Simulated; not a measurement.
# Which transitions make the dielectric constant of BN?

BN in the hexagonal space group P6₃/mmc; a = 2.498 Å and c = 6.636 Å. The run used LDA, from independent transitions between the bands, on a mesh of 12 × 12 × 4 k-points, with Gaussian lines of 0.17 eV full width. The field points along the optic axis.

By the Kramers–Kronig relation, ε₂ at all energies fixes ε₁ at zero, which with the ions held still is ε∞.

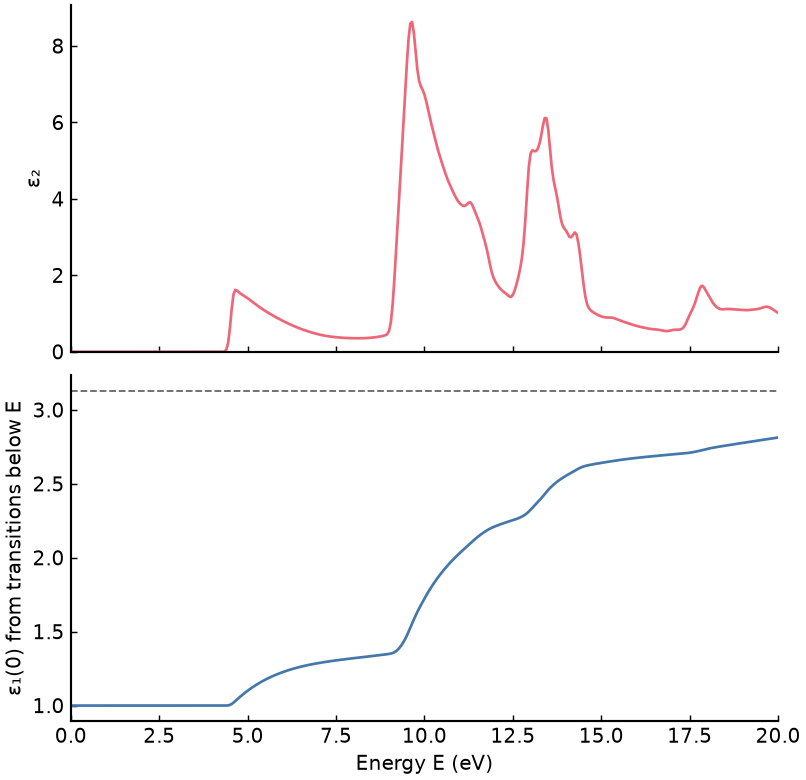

The lower curve adds up the transitions by ε₁(0) = 1 + (2/π) ∫ ε₂(E)/E dE, from zero to the energy on the axis. The dashed line marks where the run's own curve of ε₁ starts, 3.13. Half of what exceeds 1 is reached at 11.1 eV; transitions above 15 eV add 0.49. The integral ends at 2.81; the missing 0.32 belongs to transitions beyond the plot. Weighted with E instead of 1/E, the same integral counts electrons: up to 20 eV it comes to 3.1 electrons for each BN.

Local fields, left out here, as a rule lower ε∞. The attraction between electron and hole is left out; it would move strength to lower energies. Since LDA tends to underestimate gaps, a measured ε∞ is probably lower.

Values given without a source come from calculations.

Measured cost: 9.1 s on 4 threads of Intel Xeon Platinum 8488C (Sapphire Rapids), shared host (SCF and optical response, LDA, BN, 4 atoms, k-mesh 10×10×4, cutoff 420 eV, dense mesh 12×12×4).
